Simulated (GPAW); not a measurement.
# How SnPd3 absorbs and reflects light

Aim: the dielectric function of SnPd3, and the optical constants that follow from it.

Main program and level: GPAW 26.7.0; DFT, revPBE, plane-wave PAW (GPAW data sets), scalar-relativistic, RPA, optical limit.

## Step 1: The starting structure

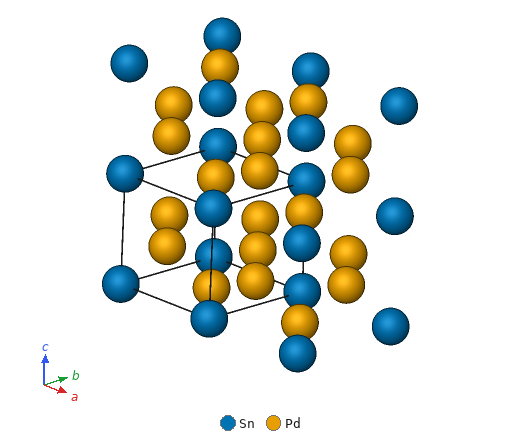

The starting structure, seen from a free direction (tin blue, palladium orange). 2×1×2 cells are drawn. Some periodic images of atoms are drawn too.

## Step 2: Ground state

The self-consistent density comes first; it also tells whether there is a gap, which decides the occupations and the need for a Drude term.

This step: DFT, revPBE, plane-wave PAW (GPAW data sets), scalar-relativistic, ground state (GPAW 26.7.0).

The input, gs.py:

```python
from ase import Atoms
from ase.dft.bandgap import bandgap
from gpaw import GPAW, PW, FermiDirac

atoms = Atoms(['Sn', 'Pd', 'Pd', 'Pd'],
              cell=[[4.07000000, 0.00000000, 0.00000000],
                    [0.00000000, 4.07000000, 0.00000000],
                    [0.00000000, 0.00000000, 3.72000000]],
              scaled_positions=[[0.00000000, 0.00000000, 0.00000000],
                                [0.50000000, 0.50000000, 0.00000000],
                                [0.50000000, 0.00000000, 0.50000000],
                                [0.00000000, 0.50000000, 0.50000000]],
              pbc=[True, True, True])
atoms.calc = GPAW(mode=PW(450), xc='revPBE', kpts={'size': (6, 6, 6), 'gamma': True},
                  occupations=FermiDirac(0.05), maxiter=150, txt='gs.txt')
print('energy (eV)', atoms.get_potential_energy())
print('Fermi level (eV)', atoms.calc.get_fermi_level())
print('valence electrons', atoms.calc.get_number_of_electrons())
print('gap (eV)', bandgap(atoms.calc, output=None)[0])
print('direct gap (eV)', bandgap(atoms.calc, direct=True, output=None)[0])
atoms.calc.write('gs.gpw')
```

Command:

```
$ OMP_NUM_THREADS=1 python gs.py
```

Numbers of over 12 decimals in the logs are rounded to 6 here.

The program printed:

```text
__  _  _
 | _ |_)|_||  |
 |__||  | ||/\| - 26.7.0

Versions:
  Python: 3.12.14
  ASE:    3.29.0
  Numpy:  2.5.5
  Scipy:  1.18.1
  Libxc:  7.0.0

Input parameters:
  mode=PW(ecut=450.000000),
  kpts=MonkhorstPack(size=(6, 6, 6), gamma=True),
  maxiter=150,
  occupations=Occupations(name='fermi-dirac', width=0.05, fixmagmom=False),
  xc=XC(name='revPBE')

Diagonalizing LCAO Hamiltonian
Converting LCAO to pw mode
   .---------.
  /|         |
 * |         |
 | |         |
 |Pd         |
 | .--Pd-----.
 |/    Pd   /
 Sn--------*

Atoms  # Å, Bohr magnetons
|   | symbol |        x |        y |        z |    initial magnetic moments |
| 0 |     Sn | 0.000000 | 0.000000 | 0.000000 | ( 0.0000,  0.0000,  0.0000) |
| 1 |     Pd | 2.035000 | 2.035000 | 0.000000 | ( 0.0000,  0.0000,  0.0000) |
| 2 |     Pd | 2.035000 | 0.000000 | 1.860000 | ( 0.0000,  0.0000,  0.0000) |
| 3 |     Pd | 0.000000 | 2.035000 | 1.860000 | ( 0.0000,  0.0000,  0.0000) |

Unit cell  # Å
| periodic |        x |        y |        z |  lengths |    angles |
|      yes | 4.070000 | 0.000000 | 0.000000 | 4.070000 | 90.000000 |
|      yes | 0.000000 | 4.070000 | 0.000000 | 4.070000 | 90.000000 |
|      yes | 0.000000 | 0.000000 | 3.720000 | 3.720000 | 90.000000 |

Number of symmetries: 16
Symmetry operations  # r_c * U_cc + t_c -> r_c
|    | kind |            matrix            |
|  0 |  E   |  1, 0, 0,  0, 1, 0,  0, 0, 1 |
|  1 |  σ   |  1, 0, 0,  0, 1, 0,  0, 0,-1 |
|  2 |  σ   |  1, 0, 0,  0,-1, 0,  0, 0, 1 |
|  3 |  C2  |  1, 0, 0,  0,-1, 0,  0, 0,-1 |
|  4 |  σ   |  0, 1, 0,  1, 0, 0,  0, 0, 1 |
|  5 |  C2  |  0, 1, 0,  1, 0, 0,  0, 0,-1 |
|  6 |  C4  |  0, 1, 0, -1, 0, 0,  0, 0, 1 |
|  7 |  S4  |  0, 1, 0, -1, 0, 0,  0, 0,-1 |
|  8 |  C4  |  0,-1, 0,  1, 0, 0,  0, 0, 1 |
|  9 |  S4  |  0,-1, 0,  1, 0, 0,  0, 0,-1 |
| 10 |  σ   |  0,-1, 0, -1, 0, 0,  0, 0, 1 |
| 11 |  C2  |  0,-1, 0, -1, 0, 0,  0, 0,-1 |
| 12 |  σ   | -1, 0, 0,  0, 1, 0,  0, 0, 1 |
| 13 |  C2  | -1, 0, 0,  0, 1, 0,  0, 0,-1 |
| 14 |  C2  | -1, 0, 0,  0,-1, 0,  0, 0, 1 |
| 15 |  i   | -1, 0, 0,  0,-1, 0,  0, 0,-1 |

BZ-sampling:
  Number of BZ points: 216
  Number of IBZ points: 40

  Monkhorst-Pack size: [6, 6, 6]
  Monkhorst-Pack shift: [0.083333, 0.083333, 0.083333]

K-points  # in reciprocal-cell coordinates
|     |                                coordinates |     weight |
|   0 | (  0.00000000,   0.00000000,   0.00000000) | 0.00462963 |
|   1 | (  0.00000000,   0.00000000,   0.16666667) | 0.00925926 |
|   2 | (  0.00000000,   0.00000000,   0.33333333) | 0.00925926 |
|   3 | (  0.00000000,   0.00000000,   0.50000000) | 0.00462963 |
|   4 | (  0.16666667,   0.00000000,   0.00000000) | 0.01851852 |
|   5 | (  0.16666667,   0.00000000,   0.16666667) | 0.03703704 |
|   6 | (  0.16666667,   0.00000000,   0.33333333) | 0.03703704 |
|   7 | (  0.16666667,   0.00000000,   0.50000000) | 0.01851852 |
|   8 | (  0.16666667,   0.16666667,   0.00000000) | 0.01851852 |
|   9 | (  0.16666667,   0.16666667,   0.16666667) | 0.03703704 |
| ... |                                            |            |
|  39 | (  0.50000000,   0.50000000,   0.50000000) | 0.00462963 |

Plane wave coefficients: 1352
Cutoff: 450.000000 eV

Spin-components: 1 (collinear spins)
Bands:           42
Projectors:      24
Spin-degeneracy: 2
Datatype:        complex128

Parallelization:
  kpt:    1
  domain: 1
  band:   1

Density:
  Valence electrons: 62.0
  Components: 1
  Grid points: [20 20 20]
  Charge: 0.0  # |e|

Potential:
  Grid points: [20 20 20]

species:
  Sn:
    name:    Tin
    id:
    Z:       50.0
    valence: 14
    core:    36
    charge:  0.0  # [|e|]
    compensation charges:
      type: gauss
      rc: 0.38  # [Å]
      lmax: 2
    cutoffs:
      filter: 2.23  # [Å]
      core: 2.35  # [Å]
    projectors
    | kind |    occ | energy [eV] | rcut [Å] |
    |   5s |  2.000 |     -10.469 |    1.201 |
    |   5p |  2.000 |      -3.642 |    1.270 |
    |   4d | 10.000 |     -25.826 |    1.185 |
    |    s |        |      16.742 |    1.201 |
    |    p |        |      23.569 |    1.270 |
    |    d |        |       1.385 |    1.185 |

    Using partial waves for Sn as LCAO basis

  Pd:
    name:    Palladium
    id:
    Z:       46.0
    valence: 16
    core:    30
    charge:  0.0  # [|e|]
    compensation charges:
      type: gauss
      rc: 0.38  # [Å]
      lmax: 2
    cutoffs:
      filter: 2.38  # [Å]
      core: 2.28  # [Å]
    projectors
    | kind |    occ | energy [eV] | rcut [Å] |
    |   5s |  0.000 |      -3.197 |    1.228 |
    |   4p |  6.000 |     -51.116 |    1.360 |
    |   5p |  0.000 |      -0.334 |    1.360 |
    |   4d | 10.000 |      -3.956 |    1.228 |
    |    s |        |      24.014 |    1.228 |
    |    d |        |      23.256 |    1.228 |

    Using partial waves for Pd as LCAO basis

Reference energy: -579717.585818  # eV

eigensolver:
  PPCG
  Converge bands: occupied
  niter=2

density mixing:
  MSR1-Mixer
  Pratt-step length: 0.05
  Maximum mixing coefficient: 0.75
  Old densities: 10
  SVD Regularization: 0.005
  Good broyden scale: 1.0
  Trust region scale: 1.0
  Backstep threshold: 4.0
  History deletion threshold: 6.0
  Fourier metric: weight=20.0, sigma=0.015

occupation numbers:
  Fermi-Dirac:
    width: 0.0500  # eV

poisson solver:
  ecut: 3600.000000  # eV

xc functional:
  name: revPBE with 2 nearest neighbor stencil

convergence criteria:
- Maximum [total energy] change in last 3 cyles: 0.0005 eV / valence electron
- Maximum integral of absolute [dens]ity change: 0.0001 electrons / valence electron
- Maximum integral of absolute [eigenst]ate change: 4e-08 eV^2 / valence electron
maximum number of iterations: 150

SCF iterations
|iter     |      energy | eigst |  dens |
|iter:   1||  -18.927280 | +0.47 |       |
|iter:   2||  -18.114353 | -1.43 | -1.06 |
|iter:   3||  -18.867798 | -0.13 | -1.08 |
|iter:   4||  -15.518398 | -0.95 | -1.12 |
|iter:   5||  -15.423725 | -1.98 | -1.88 |
|iter:   6||  -15.404727 | -3.05 | -2.22 |
|iter:   7||  -15.403526c| -3.80 | -2.61 |
|iter:   8||  -15.403585c| -4.51 | -3.17 |
|iter:   9||  -15.403588c| -5.51 | -3.92 |
|iter:  10||  -15.403592c| -6.25 | -4.15c|
|iter:  11||  -15.403592c| -7.00 | -5.06c|
|iter:  12||  -15.403593c| -7.46c| -5.10c|

Converged in 12 steps
SCF loop duration: 40.309 s (3.359 s/step)
Energy contributions relative to reference atoms: (reference = -579717.585818)

Energy contributions:
  Kinetic:          20.090786
  Coulomb:         -29.026750
  Zero:             -0.376341
  External:          0.000000
  Xc:               -6.086253
  Entropy:          -0.010068
  Spinorbit:         0.000000
  ----------------------------
  Free energy:     -15.408627
  Extrapolated:    -15.403593

dipole moment: (-25.620273, -25.620273, -23.409341)  # |e|*Ang

Fermi level: 10.807
Eigenvalues  # (at kpt = [0.000, 0.000, 0.000])
| band index |      eig [eV] | occ [0-2] |
|          0 |       -39.511 |     2.000 |
|        ... |               |           |
|         22 |         8.361 |     2.000 |
|         23 |         8.821 |     2.000 |
|         24 |         9.286 |     2.000 |
|         25 |         9.890 |     2.000 |
|         26 |         9.991 |     2.000 |
|         27 |         9.991 |     2.000 |
|         28 |        10.113 |     2.000 |
|         29 |        10.233 |     2.000 |
|         30 |        10.820 |     0.876 |
|         31 |        10.820 |     0.876 |
|         32 |        11.477 |     0.000 |
|         33 |        15.002 |     0.000 |
|         34 |        17.671 |     0.000 |
|         35 |        19.188 |     0.000 |
|         36 |        19.602 |     0.000 |
|         37 |        19.602 |     0.000 |
|        ... |               |           |
|         41 |        27.632 |     0.000 |

No gap
No difference between direct/indirect transitions

--- standard output ---
energy (eV) -15.403593
Fermi level (eV) 10.807459
valence electrons 62.0
gap (eV) 0.0
direct gap (eV) 0.0
```

Elapsed: 44 s, on 1 thread of Arm Neoverse V1, shared host; peak memory 0.19 GiB.

Read-outs, printed or worked out from the files:

- energy: -15.40 eV
- Fermi energy: 10.81 eV
- electrons: 62

There are states at the Fermi level within the smearing, so the occupations stay smeared and the carriers get a Drude term.

## Step 3: Bands for the response

The response needs many more empty bands than the density does.

This step: DFT, revPBE, plane-wave PAW (GPAW data sets), scalar-relativistic, bands at fixed density (GPAW 26.7.0).

The input, nscf.py:

```python
from ase.dft.bandgap import bandgap
from gpaw import GPAW, FermiDirac

calc = GPAW('gs.gpw').fixed_density(kpts={'size': (8, 8, 10), 'gamma': True}, nbands=68, convergence={'bands': 62},
                                    occupations=FermiDirac(0.05), txt='nscf.txt')
print('gap (eV)', bandgap(calc, output=None)[0])
print('direct gap (eV)', bandgap(calc, direct=True, output=None)[0])
print('top band over the Fermi level (eV)', min(calc.get_eigenvalues(kpt=k)[61] for k in range(len(calc.get_ibz_k_points()))) - calc.get_fermi_level())
calc.write('full.gpw', mode='all')
```

Command:

```
$ OMP_NUM_THREADS=1 python nscf.py
```

The program printed:

```text
Diagonalizing LCAO Hamiltonian
Converting LCAO to pw mode
convergence criteria:
- Maximum integral of absolute [eigenst]ate change: 4e-08 eV^2 / valence electron
maximum number of iterations: 150

SCF iterations
|iter     |      energy | eigst |  dens |
|iter:   1||             | +2.90 |       |
|iter:   2||             | +1.61 |       |
|iter:   3||             | +0.49 |       |
|iter:   4||             | -0.31 |       |
|iter:   5||             | -0.88 |       |
|iter:   6||             | -1.33 |       |
|iter:   7||             | -1.73 |       |
|iter:   8||             | -2.00 |       |
|iter:   9||             | -2.27 |       |
|iter:  10||             | -2.42 |       |
[... 35 further cycles ...]
|iter:  46||             | -6.55 |       |
|iter:  47||             | -6.60 |       |
|iter:  48||             | -6.57 |       |
|iter:  49||             | -6.63 |       |
|iter:  50||             | -6.67 |       |
|iter:  51||             | -6.77 |       |
|iter:  52||             | -6.87 |       |
|iter:  53||             | -7.05 |       |
|iter:  54||             | -7.21 |       |
|iter:  55||             | -7.44c|       |
SCF steps: 55
  __  _  _
 | _ |_)|_||  |
 |__||  | ||/\| - 26.7.0

Versions:
  Python: 3.12.14
  ASE:    3.29.0
  Numpy:  2.5.5
  Scipy:  1.18.1
  Libxc:  7.0.0

Input parameters:
  mode=PW(ecut=450.000000),
  convergence={'bands': 62},
  gpts=array([20, 20, 20]),
  kpts=MonkhorstPack(size=(8, 8, 10), gamma=True),
  maxiter=150,
  nbands=68,
  occupations=Occupations(name='fermi-dirac', width=0.05, fixmagmom=False),
  parallel={},
  xc=XC(name='revPBE')

--- standard output ---
gap (eV) 0.0
direct gap (eV) 0.0
top band over the Fermi level (eV) 29.454891
```

Wall time 8.9 min (1 thread); peak memory 0.32 GiB.

## Step 4: Dielectric function, RPA

Transitions between filled and empty bands, summed over the zone, give the optical response, so mesh, band count and broadening shape it.

The induced potential is part of this response.

This step: DFT, revPBE, plane-wave PAW (GPAW data sets), scalar-relativistic, RPA, optical limit (GPAW 26.7.0).

The input, df.py:

```python
from gpaw.response.df import DielectricFunction

df = DielectricFunction('full.gpw', frequencies={'type': 'nonlinear', 'domega0': 0.03, 'omega2': 8},
                        ecut=80,
                        eta=0.15,
                        nbands=62,
                        rate=0.03,
                        txt='df.txt')
for direction in ['x', 'z']:
    df.get_dielectric_function(xc='RPA', direction=direction, filename=f'df_{direction}.csv')
```

Command:

```
$ OMP_NUM_THREADS=1 python df.py
```

The program printed:

```text
Using integrator: PointIntegrator
NonLinearFrequencyDescriptor(from 0.000 to 81.948 eV, 522 points)
Nonperiodic BCs:  [False False False]
Using integrator: PointIntegrator
NonLinearFrequencyDescriptor(from 0.000 to 81.948 eV, 522 points)
Nonperiodic BCs:  [False False False]
Using integrator: PointIntegrator

Calculating chi0 body with:
    Ground state adapter containing:
    Number of spins: 1
    Number of kpoints: 640
    Number of irreducible kpoints: 90
    Number of completely occupied states: 29
    Number of partially occupied states: 33

    Linear response parametrization:
    q_c: [0.0, 0.0, 0.0]
    Number of frequency points: 522
    Planewave cutoff: 80.0
    Number of bands: 62
    Number of planewaves: 93
    Broadening (eta): 0.15

Integrating chi0 body.

Symmetries of q_c:
    Direct symmetries (Uq -> q): 16
    Indirect symmetries (TUq -> q): 0
In total 16 allowed symmetries.

90 groups of equivalent kpoints. 85.9375% reduction.

Integral kind: spectral function

Calculating chi0 optical extensions with:
    Ground state adapter containing:
    Number of spins: 1
    Number of kpoints: 640
    Number of irreducible kpoints: 90
    Number of completely occupied states: 29
    Number of partially occupied states: 33

    Linear response parametrization:
    Number of frequency points: 522
    Planewave cutoff: 80.0
    Number of bands: 62
    Number of planewaves: 93
    Broadening (eta): 0.15
Integrating chi0 head and wings.

Symmetries of q_c:
    Direct symmetries (Uq -> q): 16
    Indirect symmetries (TUq -> q): 0
In total 16 allowed symmetries.

90 groups of equivalent kpoints. 85.9375% reduction.

Integral kind: spectral function wings

Calculating drude chi0 with:
    Number of frequency points:522
    Plasma frequency decay rate: 0.03 eV

    Ground state adapter containing:
    Number of spins: 1
    Number of kpoints: 640
    Number of irreducible kpoints: 90
    Number of completely occupied states: 29
    Number of partially occupied states: 33

Symmetries of q_c:
    Direct symmetries (Uq -> q): 16
    Indirect symmetries (TUq -> q): 0
In total 16 allowed symmetries.

90 groups of equivalent kpoints. 85.9375% reduction.

Integral kind: intraband
Plasma frequency:
[[1.75-0.j 0.  +0.j 0.  +0.j]
 [0.  +0.j 1.75-0.j 0.  +0.j]
 [0.  +0.j 0.  +0.j 1.75-0.j]]
```

It took 37 s on 1 thread; peak memory 0.48 GiB.

The Im ε has structure finer than the step of the table below, so its rows give means over 2 eV, whole bins alone (the curve runs from 0.305 to 25.0 eV). Peaks (eV: height): E ∥ x 0.7: 49.3, 1.2: 47.6; E ∥ z 1.6: 55.2.

Sum at mesh points, not converged in k. The Im ε by photon energy; means over each step:

| photon energy (eV) | E ∥ x | E ∥ z |
| --- | --- | --- |
| 2 | 29.6 | 31.0 |
| 4 | 7.48 | 6.99 |
| 6 | 5.06 | 5.18 |
| 8 | 3.51 | 3.38 |
| 10 | 3.00 | 2.78 |
| 12 | 2.17 | 2.19 |
| 14 | 1.50 | 1.52 |
| 16 | 1.16 | 1.26 |
| 18 | 1.12 | 1.20 |
| 20 | 0.874 | 0.862 |
| 22 | 0.648 | 0.684 |

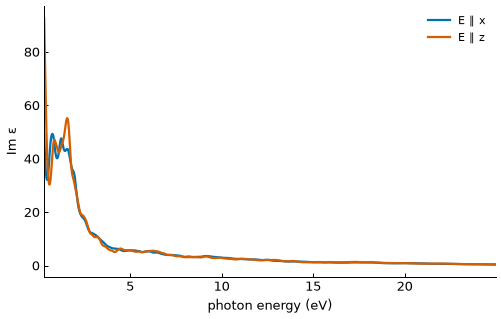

Im ε against photon energy.

Values under 1 per cm are given as 1; sum at mesh points, not converged in k. The absorption coefficient by photon energy:

| photon energy (eV) | E ∥ x (1/cm) | E ∥ z (1/cm) |
| --- | --- | --- |
| 1.01 | 3.5e5 | 3.7e5 |
| 1.99 | 9.5e5 | 9.4e5 |
| 3.02 | 9.2e5 | 9.4e5 |
| 3.98 | 9.0e5 | 8.7e5 |
| 4.98 | 9.1e5 | 9.2e5 |
| 6.02 | 1.1e6 | 1.0e6 |
| 6.99 | 1.1e6 | 1.2e6 |
| 8.03 | 1.1e6 | 1.1e6 |
| 9.02 | 1.2e6 | 1.2e6 |
| 10.03 | 1.4e6 | 1.3e6 |
| 11.03 | 1.4e6 | 1.3e6 |
| 12.02 | 1.4e6 | 1.3e6 |
| 13.00 | 1.4e6 | 1.5e6 |
| 14.04 | 1.4e6 | 1.5e6 |
| 14.96 | 1.3e6 | 1.2e6 |
| 16.03 | 1.3e6 | 1.3e6 |
| 16.96 | 1.2e6 | 1.3e6 |
| 18.05 | 1.4e6 | 1.5e6 |
| 18.97 | 1.3e6 | 1.4e6 |
| 20.06 | 1.3e6 | 1.4e6 |
| 20.95 | 1.3e6 | 1.2e6 |
| 22.02 | 1.1e6 | 1.3e6 |
| 23.01 | 1.1e6 | 1.1e6 |
| 24.04 | 9.8e5 | 1.0e6 |

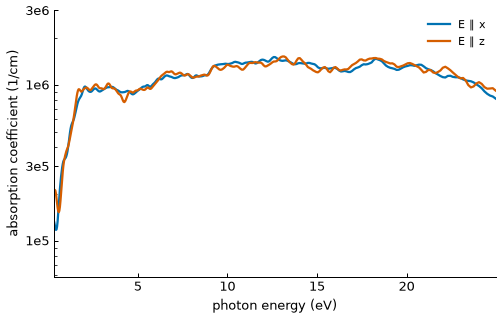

Absorption coefficient, plotted against photon energy.

The Im ε, E ∥ x has structure finer than the step of the table below, so its rows give means over 2 eV, whole bins alone (the curve runs from 0.305 to 25.0 eV). Peaks (eV: height): without local fields 0.7: 49.9, 1.2: 48.5; with local fields 0.7: 49.3, 1.2: 47.6.

Sum at mesh points, not converged in k. The Im ε, E ∥ x by photon energy; means over each step:

| photon energy (eV) | without local fields | with local fields |
| --- | --- | --- |
| 2 | 29.9 | 29.6 |
| 4 | 7.54 | 7.48 |
| 6 | 5.00 | 5.06 |
| 8 | 3.45 | 3.51 |
| 10 | 3.01 | 3.00 |
| 12 | 2.21 | 2.17 |
| 14 | 1.56 | 1.50 |
| 16 | 1.23 | 1.16 |
| 18 | 1.20 | 1.12 |
| 20 | 0.957 | 0.874 |
| 22 | 0.662 | 0.648 |

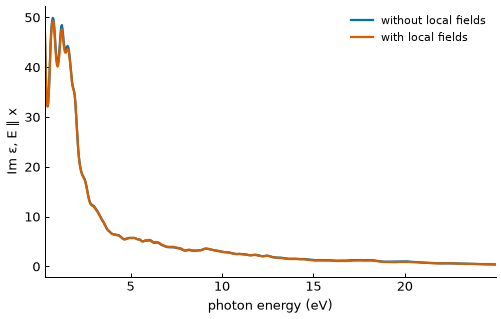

Im ε, E ∥ x against photon energy.

The reflectivity at normal incidence has structure finer than the step of the table below, so its rows give means over 2 eV, whole bins alone (the curve runs from 0.305 to 25.0 eV). Peaks (eV: height): E ∥ x 2.1: 68.1; E ∥ z 1.7: 70.2.

Sum at mesh points, not converged in k. The reflectivity at normal incidence by photon energy; means over each step:

| photon energy (eV) | E ∥ x (%) | E ∥ z (%) |
| --- | --- | --- |
| 2 | 62.9 | 64.7 |
| 4 | 47.0 | 47.2 |
| 6 | 35.2 | 35.3 |
| 8 | 29.1 | 30.5 |
| 10 | 28.8 | 27.4 |
| 12 | 27.4 | 25.1 |
| 14 | 24.5 | 24.5 |
| 16 | 18.1 | 16.5 |
| 18 | 17.2 | 18.4 |
| 20 | 15.9 | 17.2 |
| 22 | 14.5 | 15.0 |

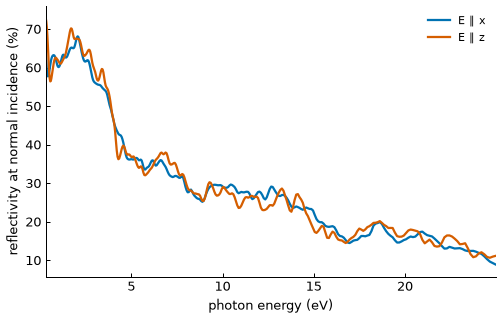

Reflectivity at normal incidence against photon energy.

Sum at mesh points, not converged in k. Loss function −Im 1/ε at q → 0 against energy loss; read off at these points:

| energy loss (eV) | E ∥ x | E ∥ z |
| --- | --- | --- |
| 2.50 | 0.0483 | 0.0445 |
| 5.00 | 0.172 | 0.173 |
| 7.50 | 0.254 | 0.262 |
| 10.00 | 0.327 | 0.335 |
| 12.50 | 0.441 | 0.465 |
| 15.00 | 0.783 | 0.814 |
| 17.50 | 0.821 | 0.764 |
| 20.00 | 1.09 | 1.09 |
| 22.50 | 1.53 | 1.58 |
| 23.45 | 1.65 | 1.85 |
| 24.19 | 1.82 | 1.76 |

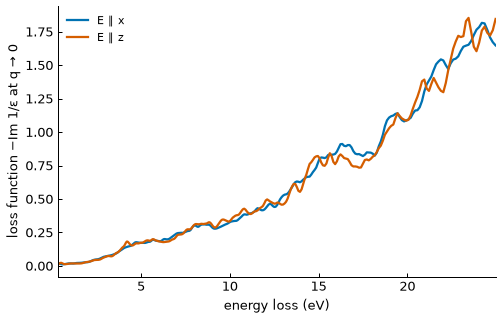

Loss function −Im 1/ε at q → 0 against energy loss.

Optical constants at common wavelengths, from n + ik = √ε:

| wavelength (nm) | n x | k x | R (%) x | 1/α x | n z | k z | R (%) z | 1/α z |
| --- | --- | --- | --- | --- | --- | --- | --- | --- |
| 1550 | 6.47 | 3.754 | 63.0 | 33 nm | 6.84 | 3.294 | 62.2 | 37 nm |
| 1064 | 6.05 | 3.762 | 62.1 | 23 nm | 5.96 | 3.608 | 61.2 | 23 nm |
| 800 | 4.99 | 4.374 | 63.7 | 15 nm | 5.53 | 4.982 | 67.2 | 13 nm |
| 532 | 2.45 | 3.811 | 62.9 | 11 nm | 2.45 | 3.907 | 63.9 | 11 nm |
| 405 | 1.95 | 2.994 | 55.9 | 11 nm | 1.76 | 3.024 | 58.0 | 11 nm |
| 308 | 1.47 | 2.199 | 46.2 | 11 nm | 1.31 | 2.107 | 46.4 | 12 nm |
| 248 | 1.59 | 1.805 | 36.2 | 11 nm | 1.55 | 1.819 | 36.8 | 11 nm |

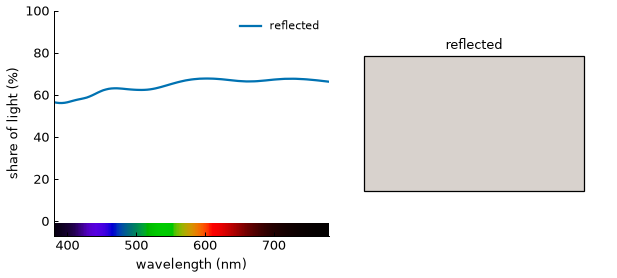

Light reflected across the visible range, with the colour that it makes of daylight (sRGB).

A polished face would reflect 65 % of daylight and look light grey (CIE x = 0.321, y = 0.335 under D65).

## Step 5: What came out

At this level (revPBE, RPA) SnPd3 is a metal. The mesh is too coarse to trust the carriers' weight, the reflectivity or the colour to better than tens of per cent. A polished face would reflect 65 % of daylight and look light grey (CIE x = 0.321, y = 0.335 under D65). The carriers' damping of 0.03 eV is typed, not computed; it shapes the response at the lowest energies. Spin-orbit coupling is left out although heavy atoms are present. In this version of GPAW the matrix elements of the optical limit are incomplete, which can lower ε − 1 by up to a tenth where first-row anions or d states rule, and shift it by more in d metals. GPAW's carrier term has the form −ωp²/(ω + i·rate)², which damps like twice the rate and fails at low energy, so the curves leave the lowest energies out. The sum runs over mesh points 0.19 Å⁻¹ apart with no interpolation, so peaks are partly noise of the mesh, and the Drude plasma energy, a sum over the Fermi surface, isn't converged.

[Machine, clock and banner lines and Python warnings are left out of the logs.]

[Logs are printed without paths, hosts, clocks, repeated set-up lines and the standing remarks that a program may print on its own settings, such as how far it seeks lower states.]

[Hosts, paths, dates, database ids (printed as entryN), source tags and the programs' standing remarks are cut or masked in the printed files.]
